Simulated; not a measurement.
# How the atoms of AuSb₂ vibrate

AuSb₂ (space group Fm3̄m, No. 225), with a = 6.774 Å. Drawn are two of the zone-centre modes. The arrows give direction and relative size of each atom's displacement. Modes computed with PBEsol by linear response, at the computed lattice constants.

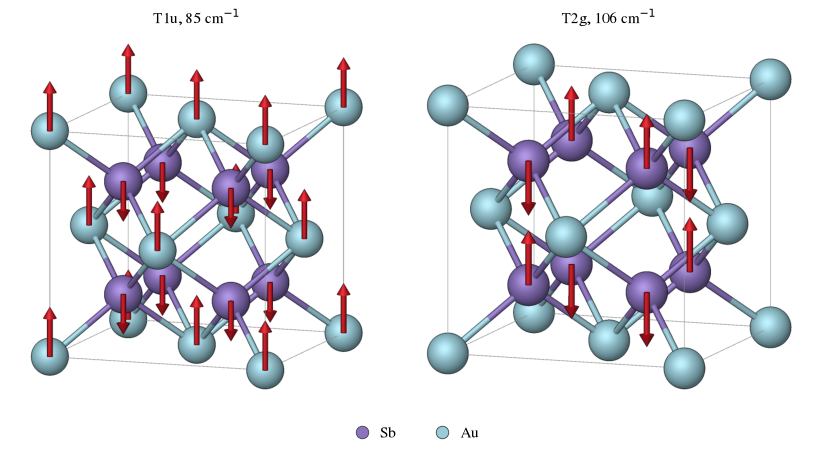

- The T1u mode at 85 cm⁻¹ is threefold, so the motion can also point elsewhere; in it Au has 55 % of the kinetic energy.
- The T2g mode at 106 cm⁻¹ is threefold, so the motion can also point elsewhere; in it only Sb atoms move.

Cost of the run (DFPT phonons, PBEsol, Sb2Au, 3 atoms, k-mesh 12×12×12, cutoff 420 eV): 34 s of wall time on 4 threads of Arm Neoverse V2, shared host.
